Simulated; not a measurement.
Single-point calculation, with input and output: Ca₃Hg

System: Ca₃Hg (Pm-3m, 4 atoms in the cell).
Method: DFT r2SCAN, scalar-relativistic, plane waves, PAW, no spin polarisation.

The structure derives from a Materials Project entry. Figures and captions count atoms from 1; the log counts them from 0 in places.

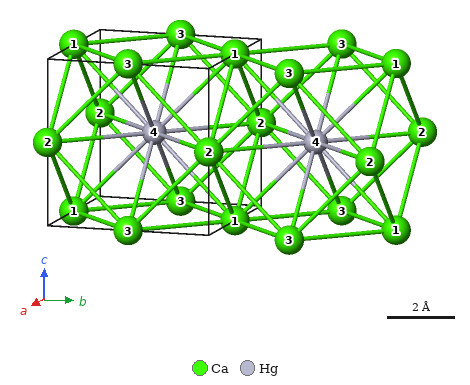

**Figure 1.** The structure (ball-and-stick view of the cell of the calculation, repeated 1 × 2 × 1, seen slightly off an axis; atoms are numbered from 1 in the order of the input). Near neighbours in the crystal (not all of them lie inside the picture): Ca has 8 Ca at 3.61 Å and 4 Hg at 3.61 Å; Hg has 12 Ca at 3.61 Å.

## Input file
```yaml
crystal:
  lattice:
    - [5.100185, 0.0, 0.0]
    - [0.0, 5.100185, 0.0]
    - [0.0, 0.0, 5.100185]
  atoms:
    - { symbol: Ca, position: [0.5, 0.0, 0.0] }
    - { symbol: Ca, position: [0.0, 0.0, 0.5] }
    - { symbol: Ca, position: [0.0, 0.5, 0.0] }
    - { symbol: Hg, position: [0.5, 0.5, 0.5] }
basis:
  ecutwfc: 500
  fft_grid_basis: typed
kpoints:
  mp_grid: { grid: [8, 8, 8] }
hamiltonian:
  xc: r2scan
  pseudopotentials: { kind: paw }
scf:
  occupations: { method: gaussian, width: 0.05 }
  n_extra_bands: 6
output:
  forces: true
  stress: false
  eigenvalues: true
  bader: false
  write_density: false
  volumetric_format: npy
  band_densities:
    - { e_range: [-0.25, 0.25] }
    - { e_range: [-1.2, 0.0] }
    - { e_range: [-3.12, -2.07] }
    - { e_range: [-2.07, -1.03] }
    - { e_range: [-6.26, -4.64] }
    - { e_range: [-7.27, -7.06] }
    - { e_range: [-23.92, -23.58] }
  dos:
    e_range: [-30, 8]
    de: 0.02
    method: { smearing: { sigma: 0.03, scheme: gaussian } }
    projected: { site_lists: { Ca: [Ca], Hg: [Hg] } }
checkpoint:
  read: start.run
  write: ck
  compress: false
  write_wavefunctions: false
  write_every: 100000
```

Hardware: 1 thread of Arm Neoverse N1, 98 GiB of memory available, shared host.

Command:
```bash
dft run input.yaml --threads 1 --pin off --max-ram 2560MiB --backend cpu --events-out ev --progress --plain --runs-dir out
```

## Log
```
scf.n_extra_bands = 6 over 25 filled bands (N_el = 50.0): the run solves 31 bands
Engine: dft, aarch64-unknown-linux-gnu
Pseudopotentials: kind: paw
Pseudopotential: Ca, paw, valence charge 10, recommended cutoff 500 eV (meta_gga), Ca.paw
Pseudopotential: Hg, paw, valence charge 20, recommended cutoff 500 eV (meta_gga), Hg.paw
Functional definition: r2SCAN
  parameter k0 = 0.174
  parameter k1 = 0.065
  parameter a1 = 4.9479
  exchange = r2scan_x(k0 = k0, k1 = k1, a1 = a1)
  correlation = r2scan_c
Crystal: 4 atoms, lattice volume = 132.665 Å³
Basis set: ecut = 500 eV, 3407 PW (Γ), exchange–correlation on 160×160×160 points (64 copies of the dense FFT grid, shifted against one another)
Bands: 31, of which v1, the nominal top of the filled ones, is band 25 counted from 1 (24 counted from 0)
Symmetry: 48 space group operations
Space group: Pm-3m (ITA 221), of the structure as read, at distance tolerance 5.1e-5 Å
k-points: 35 of 512
Non-local potential: Ca, projectors of the file, l = 0: 3, l = 1: 2, l = 2: 2
Non-local potential: Hg, projectors of the file, l = 0: 3, l = 1: 2, l = 2: 2, l = 3: 1
PAW form: soft (Blöchl's): semilocal exchange-correlation on the pseudo side does not see the compensation charge
PAW frozen core: Ca, regenerated for the run's functional (the file was generated under x = pbe(κ = 0.804, μ = 0.2195149727645171), c = pbe(β = 0.06672455060314922))
PAW frozen core: Hg, regenerated for the run's functional (the file was generated under x = pbe(κ = 0.804, μ = 0.2195149727645171), c = pbe(β = 0.06672455060314922))
PAW one-centre angular grid: Ca, 302 points (default); XC on 160 Gauss nodes
PAW one-centre angular grid: Hg, 590 points (default); XC on 160 Gauss nodes
Initial density: read from a saved state, or passed on in memory by an earlier SCF of this step, an earlier step, the calling program or the single point that the run made first
Stability of the state it starts from, as read at its close in the unpolarized treatment: not read negative (Ritz values of 1 − χ₀K, real part plus size of imaginary part, from 0.95 to 1.4, by its mixing steps under the symmetry group of the SCF that read it)
Initial wavefunctions: pseudopotential atomic-orbital guess
Functional: x = r2scan, c = r2scan; τ floored in thin density (d = 2e-4 eV/Å³)
iter 1 solved again at ethr=6.25e-8 eV; its pass at ethr=3.10e-3 eV (dr2=3.12e-5 eV) is discarded
SCF iter   1: F=—  HF=-19293.615027 eV  |F-HF|=—  |Δ(HF+E_count)|=         —  Δρ=6.31e-6  dr2=7.31e-8  dr2_τ=6.34e-9  ethr=6.25e-8  ⟨swp⟩=3.6  Hψ=8391  notcnv=0
preconditioner: auto → Kerker (q_TF=auto, 2.319 Å⁻¹)  [metal: Δε(μ)=0.013 eV  Ē_g=6.418 eV  σ=0.050 eV  W_gap=0.15  n_scr=26 (ndim 8)  ℏωp=13.7 eV  f_vac=0.000  D(μ)=2.60/eV (n_scr^D=18)]
SCF iter   2: F=-19293.615027 eV  HF=-19293.615027 eV  |F-HF|=2.13e-8  |Δ(HF+E_count)|=   1.49e-8  Δρ=4.47e-6  dr2=3.95e-8  dr2_τ=2.76e-10  ethr=1.46e-10  ⟨swp⟩=7.9  Hψ=4908  notcnv=0
SCF 1 converged in 2 iterations: F = -19293.615027 eV  dr2 = 3.95e-8
  greatest PAW one-centre occupation: 1.001 electrons in one spin orbital (limit 2), on the Hg atom at site 3 (counted from 0), in its partial waves of l = 0
NSCF: frozen V_eff on 1 k-points
SCF converged after 2 iterations
Free energy (F): -19293.615027 eV
Harris-Foulkes:  -19293.615027 eV  (|F-HF|=2.13e-8)
Internal energy: -19293.611778 eV  (E = F + TS)
E sigma→0 (E₀):  -19293.613402 eV
Entropy (-TS):   -0.003249 eV (-0.812 meV/atom)
Fermi energy:    7.602614 eV
--- Per-component energies (eV) ---
  E_band       = -1023.975131
  E_kinetic    = 1431.022277
  E_local      = -5788.051488  (includes V_loc(G=0)·N_el)
  E_nonlocal   = 261.511692
  E_hartree    = 2262.784229
  E_xc         = -615.022446
  E_vxc        = -867.710656  (∫ρ·V_xc dr)
  E_paw        = -12561.098845  (= ΣΔE_a)
  E_vpaw       = -641.978181  (= ΣTr[D̂ρ^β])
  E_aug_tail   = 0.000372  (compensation charges beyond the density's cutoff)
  E_vtau       = 55.664349  (kinetic-family band-sum trace: ∫τ·v_τ [+ j·A + Jᵃ·Aᵃ] dr)
  E_ewald      = -4283.946645
  E_core_change = -0.810924  (= ΣΔE_core)
  E_smearing   = -0.003249  (= −TS)
  E_closure    = 0.000000  (closes the sum)
  Σ components = -19293.615027   (vs F -19293.615027, Δ=0.00e0)
--- Forces (eV/Å), atoms counted from 1 ---
  atom   1  Ca     0.00000000    -0.00000000    -0.00000000
  atom   2  Ca     0.00000000     0.00000000     0.00000000
  atom   3  Ca     0.00000000     0.00000000     0.00000000
  atom   4  Hg     0.00000000     0.00000000     0.00000000
  max |Σ_I F_I| component: 5.76e-29 eV/Å
--- Band table (eV; the first three rows and the last of 35) ---
  k-point 0: bands = ["-109.8771", "-57.6611", "-57.6611", "-57.6611", "-36.0146", "-35.9750", "-35.9750", "-16.2195", "-16.2195", "-16.2195", "-16.0958", "-16.0958", "-16.0958", "-16.0088", "-16.0088", "-16.0088", "0.3732", "0.3732", "0.4122", "0.4122", "0.4122", "1.3738", "5.8999", "8.3453", "8.3453", "8.4980", "8.4980", "8.4980", "8.9184", "8.9184", "8.9184"]
  k-point 1: bands = ["-109.8770", "-57.6611", "-57.6611", "-57.6611", "-36.0133", "-35.9763", "-35.9749", "-16.2149", "-16.2149", "-16.2126", "-16.0973", "-16.0973", "-16.0964", "-16.0174", "-16.0120", "-16.0120", "0.3768", "0.3850", "0.4131", "0.4134", "0.4134", "1.4644", "5.8438", "7.5971", "8.3656", "8.3656", "8.4399", "8.9468", "9.0418", "9.0418", "9.1491"]
  k-point 2: bands = ["-109.8770", "-57.6611", "-57.6611", "-57.6611", "-36.0095", "-35.9800", "-35.9749", "-16.2025", "-16.2025", "-16.1928", "-16.1020", "-16.1020", "-16.0979", "-16.0415", "-16.0199", "-16.0199", "0.3856", "0.4121", "0.4154", "0.4163", "0.4163", "1.7213", "5.4691", "7.1792", "8.1604", "8.1604", "8.7066", "9.0214", "9.2355", "9.2355", "9.6703"]
  k-point 34: bands = ["-109.8770", "-57.6611", "-57.6611", "-57.6611", "-35.9879", "-35.9879", "-35.9879", "-16.2862", "-16.2080", "-16.2080", "-16.2080", "-16.0273", "-16.0273", "-16.0273", "-16.0055", "-16.0055", "0.3664", "0.3664", "0.3664", "0.5026", "0.5026", "2.9330", "7.0153", "7.0153", "7.0153", "7.4595", "7.4595", "7.4595", "7.6838", "10.3694", "10.3694"]
--- Band densities, each state counted as filled ---
  window                                       electrons  max residual (eV)  cut levels
  e_range: [-0.25, 0.25]                        2.355469             3.6e-4           0
  e_range: [-1.2, 0]                            3.500000             2.4e-6           0
  e_range: [-3.12, -2.07]                       1.277344             2.0e-6           0
  e_range: [-2.07, -1.03]                       1.703125             2.2e-6           0
  e_range: [-6.26, -4.64]                       2.000000             2.2e-6           0
  e_range: [-7.27, -7.06]                      10.000000             1.8e-6           0
  e_range: [-23.92, -23.58]                    18.000000             2.9e-7           0
```

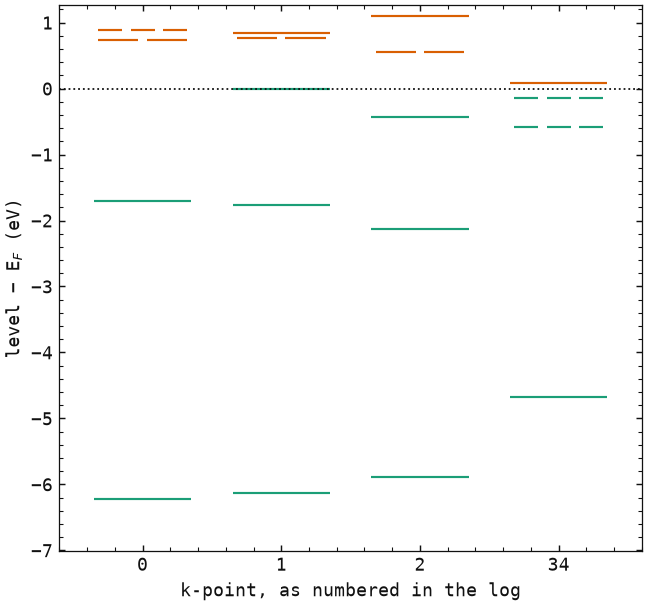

**Figure 2.** Kohn–Sham levels near the Fermi level (dotted) at the few k-points that the log prints; levels within 0.02 eV of each other stand side by side. The system is metallic on the full mesh.

## Summary

```csv
quantity,value
outcome,converged
space group (tolerance 0.01 Å),Pm-3m (221)
electrons treated,50
free energy,−19293.6150 eV
Fermi energy,7.603 eV
gap on the k-point mesh,none (metallic)
largest force (length of the vector),under 0.001 eV/Å
wall time,32 s
peak memory,0.68 GiB
```

## Notes

Spin–orbit coupling is left out, which matters for Hg.
